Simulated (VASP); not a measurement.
# Gap, carriers and strain in AgCl, part 4 of 6

Aim: the gap of AgCl, the masses at its band edges and their response to strain. The start is a computed cell from the Materials Project.

VASP 6.6.1, plane waves and PAW; the level of theory is named at each step.

So far, least gap on mesh and path (eV): step 3 (bands on a dense mesh, LDA) 0.304; step 5 (bands with spin-orbit coupling, LDA, spin-orbit coupling) 0.215.

## (8) Bands on the mesh of the strain series

Level of this step: LDA; plane waves and PAW (Ag, Cl) (VASP).

The unstrained gap is taken on the mesh of the strained cells, so that mesh errors cancel.

Input file INCAR:

```
SYSTEM = AgCl
PREC = Accurate
ENCUT = 400
EDIFF = 1E-06
NELM = 100
ISMEAR = 0
SIGMA = 0.02
LREAL = .FALSE.
ALGO = Normal
GGA = CA
NBANDS = 21
LASPH = .TRUE.
LORBIT = 11
LWAVE = .FALSE.
LCHARG = .FALSE.
KPAR = 4
ISIF = 2
```

Input file POSCAR:

```
AgCl
1.0
    3.4339730000      0.0000000000      0.0000000000
    0.0000000000      3.4339730000      0.0000000000
    0.0000000000      0.0000000000      3.4339730000
Ag Cl
1 1
Direct
    0.0000000000      0.0000000000      0.0000000000
    0.5000000000      0.5000000000      0.5000000000
```

Input file KPOINTS:

```
Automatic mesh
0
Gamma
8 8 8
0 0 0
```

Input file KPOINTS_OPT:

```
Line mode
16
Line-mode
Reciprocal
  0.00000000   0.00000000   0.00000000 GAMMA
  0.00000000   0.50000000   0.00000000 X

  0.00000000   0.50000000   0.00000000 X
  0.50000000   0.50000000   0.00000000 M

  0.50000000   0.50000000   0.00000000 M
  0.00000000   0.00000000   0.00000000 GAMMA

  0.00000000   0.00000000   0.00000000 GAMMA
  0.50000000   0.50000000   0.50000000 R

  0.50000000   0.50000000   0.50000000 R
  0.00000000   0.50000000   0.00000000 X

  0.50000000   0.50000000   0.00000000 M
  0.50000000   0.50000000   0.50000000 R
```

The projector-augmented-wave data sets are Ag and Cl (LDA family, release 64).

Run with:

```bash
$ mpirun -np 4 vasp_std
```

The log of the run:

```text
[... set-up lines as in an earlier step ...]
 entering main loop
       N       E                     dE             d eps       ncg     rms          rms(c)
DAV:   1     0.867931904648E+02    0.86793E+02   -0.70478E+03  1534   0.626E+02
DAV:   2    -0.327461319588E+01   -0.90068E+02   -0.80252E+02  1740   0.168E+02
DAV:   3    -0.665386720634E+01   -0.33793E+01   -0.33581E+01  1748   0.333E+01
DAV:   4    -0.667376939568E+01   -0.19902E-01   -0.19899E-01  1653   0.282E+00
DAV:   5    -0.667397216696E+01   -0.20277E-03   -0.20277E-03  1793   0.277E-01    0.559E+00
DAV:   6    -0.641538212593E+01    0.25859E+00   -0.22717E-01  1680   0.678E+00    0.393E+00
DAV:   7    -0.640361778391E+01    0.11764E-01   -0.65934E-02  1685   0.132E+00    0.200E+00
DAV:   8    -0.639798450595E+01    0.56333E-02   -0.60169E-03  1620   0.542E-01    0.269E-01
DAV:   9    -0.639773117317E+01    0.25333E-03   -0.20310E-04  1841   0.231E-01    0.624E-02
DAV:  10    -0.639773984551E+01   -0.86723E-05   -0.62940E-05  1630   0.566E-02    0.242E-02
DAV:  11    -0.639773811558E+01    0.17299E-05   -0.16836E-06  1685   0.989E-03    0.530E-03
DAV:  12    -0.639773801919E+01    0.96389E-07   -0.94142E-07  1080   0.569E-03
   1 F= -.63977380E+01 E0= -.63977380E+01  d E =-.832708E-24
 Start KPOINTS_OPT (optional k-point list driver)
k-point batch [1-35\96]
       N       E                     dE             ncg
DAV:   1     0.337630664924E+04   -0.10346E+05     1542
DAV:   2     0.228572217901E+03   -0.31477E+04     1690
DAV:   3     0.117838403615E+03   -0.11073E+03     1790
DAV:   4     0.117205929975E+03   -0.63247E+00     1624
DAV:   5     0.117198993526E+03   -0.69364E-02     1804
DAV:   6     0.117198890215E+03   -0.10331E-03     1723
DAV:   7     0.117198888584E+03   -0.16319E-05     1602
DAV:   8     0.117198888450E+03   -0.13335E-06     1098
[...]
k-point batch [71-96\96]
       N       E                     dE             ncg
DAV:   1     0.860824084977E+04   -0.12975E+05     1156
DAV:   2     0.633732336060E+04   -0.22709E+04     1320
DAV:   3     0.625898297422E+04   -0.78340E+02     1328
DAV:   4     0.625853710216E+04   -0.44587E+00     1223
DAV:   5     0.625853237551E+04   -0.47267E-02     1299
DAV:   6     0.625853230488E+04   -0.70635E-04     1271
DAV:   7     0.625853230376E+04   -0.11151E-05     1150
DAV:   8     0.625853230366E+04   -0.99969E-07      818
```

The job ended after 10 s (4 MPI ranks of Intel Xeon Platinum 8488C (Sapphire Rapids), shared host; peak memory 0.58 GiB).

OUTCAR, selected parts (step 8):

```text
   k-points           NKPTS =     35   k-points in BZ     NKDIM =     35   number of bands    NBANDS=     21

   NELECT =      18.0000    total number of electrons

 E-fermi :   3.8145

 k-point     1 :       0.0000    0.0000    0.0000
  band No.  band energies     occupation
    ...
      5       1.8215      2.00000
      6       1.8215      2.00000
      7       2.1648      2.00000
      8       2.1648      2.00000
      9       2.1648      2.00000
     10       3.9824      0.00000
     11      12.9649      0.00000
     12      12.9649      0.00000
     13      17.0128      0.00000
     14      17.0128      0.00000
    ...

  Total       -1.9742001     -1.9742001     -1.9742001     -0.0000000     -0.0000000      0.0000000
  in kB      -78.1108083    -78.1108083    -78.1108083     -0.0000000     -0.0000000      0.0000000
  external PRESSURE =     -78.1108083 kB  Pullay stress =       0.0000000 kB

  FREE ENERGIE OF THE ION-ELECTRON SYSTEM (eV)
  ---------------------------------------------------
  free  energy   TOTEN  =        -6.3977380192 eV

  energy  without entropy=       -6.3977380192  energy(sigma->0) =       -6.39773802

[... 8 parts as in an earlier step ...]

[... 9 further parts left out ...]
```

Numbers from this step:

| Property | Result |
| --- | --- |
| electronic cycles | 12 |
| bands | 21 |
| irreducible k-points | 35 |
| free energy (TOTEN) | -6.398 eV |
| Fermi energy | 3.814 eV |
| pressure | -7.811 GPa |
| least gap on mesh and path | 0.3043 eV |
| least direct gap on mesh and path | 1.818 eV |

The electronic bands at the labelled points (eV, zero at the valence-band top; v1 is the highest filled band, c1 the lowest empty one):

```tsv
point	v4	v3	v2	v1	c1	c2	c3	c4
Γ	-1.86	-1.51	-1.51	-1.51	0.30	9.29	9.29	13.33
X	-1.81	-1.48	0.00	0.00	4.63	5.31	9.25	9.80
M	-2.15	-2.15	-1.55	-0.87	2.55	8.67	8.67	10.46
Γ	-1.86	-1.51	-1.51	-1.51	0.30	9.29	9.29	13.33
R	-1.53	-0.19	-0.19	-0.19	4.53	4.53	4.53	6.44
X	-1.81	-1.48	0.00	0.00	4.63	5.31	9.25	9.80
jump to M	-2.15	-2.15	-1.55	-0.87	2.55	8.67	8.67	10.46
R	-1.53	-0.19	-0.19	-0.19	4.53	4.53	4.53	6.44
```

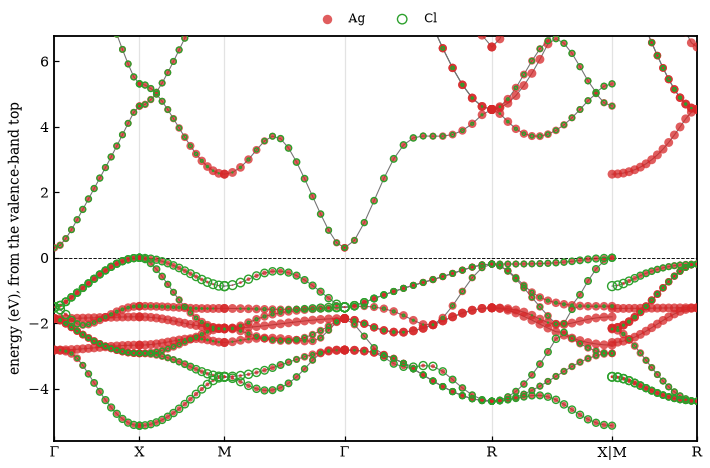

Electronic bands along the path; dots are coloured as in the legend, and their area grows with the weight.

The path shows an indirect gap of 0.30 eV (valence top at X, conduction bottom at Γ). The least direct gap is 1.82 eV.

## (9) Strained cell, atoms relaxed, strain hydrostatic -0.5 %

Strain can move atoms inside the cell where symmetry leaves them free, so a relaxation comes before the gap is read.

INCAR, as its differences from that of step 8:

```diff
@@ -10,3 +10,3 @@
 GGA = CA
-NBANDS = 21
+NBANDS = 15
 LASPH = .TRUE.
@@ -16,2 +16,5 @@
 KPAR = 4
+IBRION = 2
+NSW = 30
 ISIF = 2
+EDIFFG = -0.003
```

Input file POSCAR:

```
AgCl
1.0
    3.4168031350      0.0000000000      0.0000000000
    0.0000000000      3.4168031350      0.0000000000
    0.0000000000      0.0000000000      3.4168031350
Ag Cl
1 1
Direct
    0.0000000000      0.0000000000      0.0000000000
    0.5000000000      0.5000000000      0.5000000000
```

KPOINTS is that of step 8.

Run with:

```bash
$ mpirun -np 4 vasp_std
```

The log of the run:

```text
[... set-up lines as in an earlier step ...]
 entering main loop
       N       E                     dE             d eps       ncg     rms          rms(c)
DAV:   1     0.804533683420E+02    0.80453E+02   -0.74549E+03  1098   0.872E+02
DAV:   2    -0.398400945176E+01   -0.84437E+02   -0.77858E+02  1309   0.204E+02
DAV:   3    -0.668148160847E+01   -0.26975E+01   -0.26926E+01  1260   0.390E+01
DAV:   4    -0.669818071326E+01   -0.16699E-01   -0.16698E-01  1260   0.340E+00
DAV:   5    -0.669837437878E+01   -0.19367E-03   -0.19366E-03  1316   0.357E-01    0.582E+00
DAV:   6    -0.644043320309E+01    0.25794E+00   -0.44174E-01  1261   0.952E+00    0.403E+00
DAV:   7    -0.643083631195E+01    0.95969E-02   -0.98920E-02  1071   0.221E+00    0.207E+00
DAV:   8    -0.642542252760E+01    0.54138E-02   -0.75525E-03  1267   0.801E-01    0.333E-01
DAV:   9    -0.642507774445E+01    0.34478E-03   -0.47572E-04  1260   0.371E-01    0.636E-02
DAV:  10    -0.642508833774E+01   -0.10593E-04   -0.73964E-05  1225   0.782E-02    0.278E-02
DAV:  11    -0.642508801654E+01    0.32120E-06   -0.85450E-07   959   0.868E-03
   1 F= -.64250880E+01 E0= -.64250880E+01  d E =-.642509E+01
 curvature:   0.00 expect dE= 0.000E+00 dE for cont linesearch  0.000E+00
 trial: gam= 0.00000 g(F)=  0.000E+00 g(S)=  0.000E+00 ort = 0.000E+00 (trialstep = 0.100E+01)
 search vector abs. value=  0.100E-09
 reached required accuracy - stopping structural energy minimisation
```

Elapsed: 4 s, on 4 MPI ranks; peak memory 0.52 GiB; 13 s of CPU time.

Parts of OUTCAR (step 9):

```text
   ENCUT  =  400.0 eV  29.40 Ry    5.42 a.u.   5.57  5.57  5.57*2*pi/ulx,y,z

   NELECT =      18.0000    total number of electrons

 E-fermi :   3.9744

 k-point     1 :       0.0000    0.0000    0.0000
  band No.  band energies     occupation
    ...
      5       1.9789      2.00000
      6       1.9789      2.00000
      7       2.3063      2.00000
      8       2.3063      2.00000
      9       2.3063      2.00000
     10       4.1775      0.00000
     11      13.1398      0.00000
     12      13.1398      0.00000
     13      17.3165      0.00000
     14      17.3165      0.00000
    ...

  Total       -1.8088208     -1.8088208     -1.8088208     -0.0000000     -0.0000000     -0.0000000
  in kB      -72.6517777    -72.6517777    -72.6517777     -0.0000000     -0.0000000     -0.0000000
  external PRESSURE =     -72.6517777 kB  Pullay stress =       0.0000000 kB

 POSITION                                       TOTAL-FORCE (eV/Angst)
 -----------------------------------------------------------------------------------
      0.00000      0.00000      0.00000         0.000000      0.000000      0.000000
      1.70840      1.70840      1.70840         0.000000      0.000000      0.000000
 -----------------------------------------------------------------------------------
    total drift:                                0.000000      0.000000     -0.000000

  FREE ENERGIE OF THE ION-ELECTRON SYSTEM (eV)
  ---------------------------------------------------
  free  energy   TOTEN  =        -6.4250880165 eV

  energy  without entropy=       -6.4250880165  energy(sigma->0) =       -6.42508802

[... 5 parts as in an earlier step ...]

[... 12 further parts left out ...]
```

CONTCAR:

```
AgCl
   1.00000000000000
     3.4168031349999999    0.0000000000000000    0.0000000000000000
     0.0000000000000000    3.4168031349999999    0.0000000000000000
     0.0000000000000000    0.0000000000000000    3.4168031349999999
  Ag              Cl
     1     1
Direct
     0.0000000000000000    0.0000000000000000    0.0000000000000000
     0.5000000000000000    0.5000000000000000    0.5000000000000000
```

The forces vanish from the start, and no atom moves.

This step gave:

- electronic cycles: 11
- bands: 15
- free energy (TOTEN): -6.425 eV
- Fermi energy: 3.974 eV
- pressure: -7.265 GPa
- gap on the k-mesh: 0.3096 eV
- least direct gap on the k-mesh: 1.871 eV

## (10) Bands of the strained cell, strain hydrostatic -0.5 %

The gap is read at the strained, relaxed geometry.

INCAR, as its differences from that of step 9:

```diff
@@ -10,3 +10,3 @@
 GGA = CA
-NBANDS = 15
+NBANDS = 21
 LASPH = .TRUE.
@@ -16,5 +16,2 @@
 KPAR = 4
-IBRION = 2
-NSW = 30
 ISIF = 2
-EDIFFG = -0.003
```

POSCAR is that of step 9.

KPOINTS is that of step 9.

KPOINTS_OPT is that of step 8.

Run with:

```bash
$ mpirun -np 4 vasp_std
```

The log of the run:

```text
[... set-up lines as in an earlier step ...]
 entering main loop
       N       E                     dE             d eps       ncg     rms          rms(c)
DAV:   1     0.889585363000E+02    0.88959E+02   -0.71071E+03  1526   0.626E+02
DAV:   2    -0.326534043364E+01   -0.92224E+02   -0.83594E+02  1719   0.172E+02
DAV:   3    -0.667819463025E+01   -0.34129E+01   -0.33910E+01  1766   0.336E+01
DAV:   4    -0.669817541628E+01   -0.19981E-01   -0.19978E-01  1651   0.286E+00
DAV:   5    -0.669837448519E+01   -0.19907E-03   -0.19907E-03  1782   0.274E-01    0.582E+00
DAV:   6    -0.644237115954E+01    0.25600E+00   -0.22832E-01  1682   0.680E+00    0.408E+00
DAV:   7    -0.643075066190E+01    0.11620E-01   -0.65124E-02  1710   0.132E+00    0.204E+00
DAV:   8    -0.642532542288E+01    0.54252E-02   -0.57047E-03  1605   0.530E-01    0.278E-01
DAV:   9    -0.642508203787E+01    0.24339E-03   -0.19925E-04  1854   0.224E-01    0.598E-02
DAV:  10    -0.642508959277E+01   -0.75549E-05   -0.56844E-05  1635   0.550E-02    0.226E-02
DAV:  11    -0.642508808225E+01    0.15105E-05   -0.16808E-06  1690   0.106E-02    0.450E-03
DAV:  12    -0.642508801065E+01    0.71595E-07   -0.71847E-07   968   0.509E-03
   1 F= -.64250880E+01 E0= -.64250880E+01  d E =-.121220E-20
 Start KPOINTS_OPT (optional k-point list driver)
k-point batch [1-35\96]
       N       E                     dE             ncg
DAV:   1     0.352946926929E+04   -0.10390E+05     1550
DAV:   2     0.322789660246E+03   -0.32067E+04     1690
DAV:   3     0.205209831879E+03   -0.11758E+03     1768
DAV:   4     0.204526016028E+03   -0.68382E+00     1642
DAV:   5     0.204518490538E+03   -0.75255E-02     1861
DAV:   6     0.204518380952E+03   -0.10959E-03     1668
DAV:   7     0.204518379194E+03   -0.17577E-05     1669
DAV:   8     0.204518379044E+03   -0.15010E-06     1069
[...]
k-point batch [71-96\96]
       N       E                     dE             ncg
DAV:   1     0.891725051489E+04   -0.13580E+05     1140
DAV:   2     0.660356258371E+04   -0.23137E+04     1328
DAV:   3     0.652834870677E+04   -0.75214E+02     1305
DAV:   4     0.652791762129E+04   -0.43109E+00     1198
DAV:   5     0.652791303060E+04   -0.45907E-02     1303
DAV:   6     0.652791296267E+04   -0.67933E-04     1280
DAV:   7     0.652791296161E+04   -0.10547E-05     1132
DAV:   8     0.652791296152E+04   -0.89694E-07      858
```

Wall time 10 s (4 MPI ranks); peak memory 0.57 GiB.

Parts of OUTCAR (step 10):

```text
   NELECT =      18.0000    total number of electrons

 E-fermi :   3.9935

 k-point     1 :       0.0000    0.0000    0.0000
  band No.  band energies     occupation
    ...
      5       1.9789      2.00000
      6       1.9789      2.00000
      7       2.3067      2.00000
      8       2.3067      2.00000
      9       2.3067      2.00000
     10       4.1776      0.00000
     11      13.1399      0.00000
     12      13.1399      0.00000
     13      17.3166      0.00000
     14      17.3166      0.00000
    ...

  Total       -1.8115662     -1.8115662     -1.8115662     -0.0000000     -0.0000000      0.0000000
  in kB      -72.7620492    -72.7620492    -72.7620492     -0.0000000     -0.0000000      0.0000000
  external PRESSURE =     -72.7620492 kB  Pullay stress =       0.0000000 kB

  FREE ENERGIE OF THE ION-ELECTRON SYSTEM (eV)
  ---------------------------------------------------
  free  energy   TOTEN  =        -6.4250880107 eV

  energy  without entropy=       -6.4250880107  energy(sigma->0) =       -6.42508801

[... 9 parts as in an earlier step ...]

[... 9 further parts left out ...]
```

Numbers from this step:

* electronic cycles: 12
* bands: 21
* Fermi energy: 3.994 eV
* pressure: -7.276 GPa
* least gap on mesh and path: 0.3093 eV
* least direct gap on mesh and path: 1.871 eV

The electronic bands at the labelled points (eV, zero at the valence-band top; v1 is the highest filled band, c1 the lowest empty one):

```tsv
point	v4	v3	v2	v1	c1	c2	c3	c4
Γ	-1.89	-1.56	-1.56	-1.56	0.31	9.27	9.27	13.45
X	-1.84	-1.50	0.00	0.00	4.64	5.38	9.20	9.80
M	-2.19	-2.19	-1.57	-0.90	2.54	8.73	8.73	10.48
Γ	-1.89	-1.56	-1.56	-1.56	0.31	9.27	9.27	13.45
R	-1.55	-0.19	-0.19	-0.19	4.48	4.48	4.48	6.51
X	-1.84	-1.50	0.00	0.00	4.64	5.38	9.20	9.80
jump to M	-2.19	-2.19	-1.57	-0.90	2.54	8.73	8.73	10.48
R	-1.55	-0.19	-0.19	-0.19	4.48	4.48	4.48	6.51
```

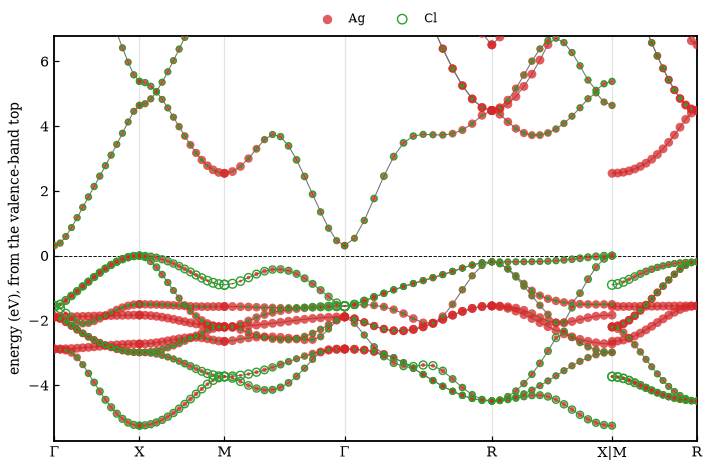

Electronic bands along the path; dots are coloured as in the legend, and their area grows with the weight.

For the least gap on mesh and path, step 8 gave 0.304 eV; this run, with strain hydrostatic -0.5 %, gives 0.309 eV.

## (11) Strained cell, atoms relaxed, strain hydrostatic 0.5 %

INCAR, as its differences from that of step 10:

```diff
@@ -10,3 +10,3 @@
 GGA = CA
-NBANDS = 21
+NBANDS = 15
 LASPH = .TRUE.
@@ -16,2 +16,5 @@
 KPAR = 4
+IBRION = 2
+NSW = 30
 ISIF = 2
+EDIFFG = -0.003
```

Input file POSCAR:

```
AgCl
1.0
    3.4511428650      0.0000000000      0.0000000000
    0.0000000000      3.4511428650      0.0000000000
    0.0000000000      0.0000000000      3.4511428650
Ag Cl
1 1
Direct
    0.0000000000      0.0000000000      0.0000000000
    0.5000000000      0.5000000000      0.5000000000
```

KPOINTS is that of step 10.

Run with:

```bash
$ mpirun -np 4 vasp_std
```

The log of the run:

```text
[... set-up lines as in an earlier step ...]
 entering main loop
       N       E                     dE             d eps       ncg     rms          rms(c)
DAV:   1     0.821017340452E+02    0.82102E+02   -0.73962E+03  1106   0.866E+02
DAV:   2    -0.386373091727E+01   -0.85965E+02   -0.78804E+02  1295   0.206E+02
DAV:   3    -0.663004319455E+01   -0.27663E+01   -0.27592E+01  1239   0.394E+01
DAV:   4    -0.664742552715E+01   -0.17382E-01   -0.17381E-01  1295   0.347E+00
[...]
DAV:   9    -0.636810589365E+01    0.39358E-03   -0.50988E-04  1288   0.391E-01    0.702E-02
DAV:  10    -0.636811882213E+01   -0.12928E-04   -0.86492E-05  1218   0.833E-02    0.295E-02
DAV:  11    -0.636811852261E+01    0.29952E-06   -0.10677E-06  1009   0.106E-02
   1 F= -.63681185E+01 E0= -.63681185E+01  d E =-.636812E+01
[...]
reached required accuracy - stopping structural energy minimisation
```

Wall time 3.6 s (4 MPI ranks); peak memory 0.5 GiB.

OUTCAR, selected parts (step 11):

```text
  Total       -2.1246569     -2.1246569     -2.1246569      0.0000000      0.0000000     -0.0000000
  in kB      -82.8153010    -82.8153010    -82.8153010      0.0000000      0.0000000     -0.0000000
  external PRESSURE =     -82.8153010 kB  Pullay stress =       0.0000000 kB

 POSITION                                       TOTAL-FORCE (eV/Angst)
 -----------------------------------------------------------------------------------
      0.00000      0.00000      0.00000         0.000000      0.000000      0.000000
      1.72557      1.72557      1.72557         0.000000      0.000000      0.000000
 -----------------------------------------------------------------------------------
    total drift:                                0.000000      0.000000     -0.000000

  FREE ENERGIE OF THE ION-ELECTRON SYSTEM (eV)
  ---------------------------------------------------
  free  energy   TOTEN  =        -6.3681185226 eV

  energy  without entropy=       -6.3681185226  energy(sigma->0) =       -6.36811852

[... 2 parts as in an earlier step ...]

[... 2 further parts left out ...]
[key lines of the parts left out:]
E-fermi :   3.6610
```

The forces vanish from the start, and no atom moves.

(Part 4 of 6 ends here.)

[Lines on the potential files, build, host, timing and source positions are cut from VASP's logs without a mark.]

[Logs are printed without paths, hosts, clocks, repeated set-up lines and the standing remarks that a program may print on its own settings, such as how far it seeks lower states.]

[Hosts, paths, dates, database ids (printed as entryN), source tags and the programs' standing remarks are cut or masked in the printed files.]

[In band tables of VASP the shares of atoms and orbitals are scaled to a sum of 1 inside the atoms' spheres.]
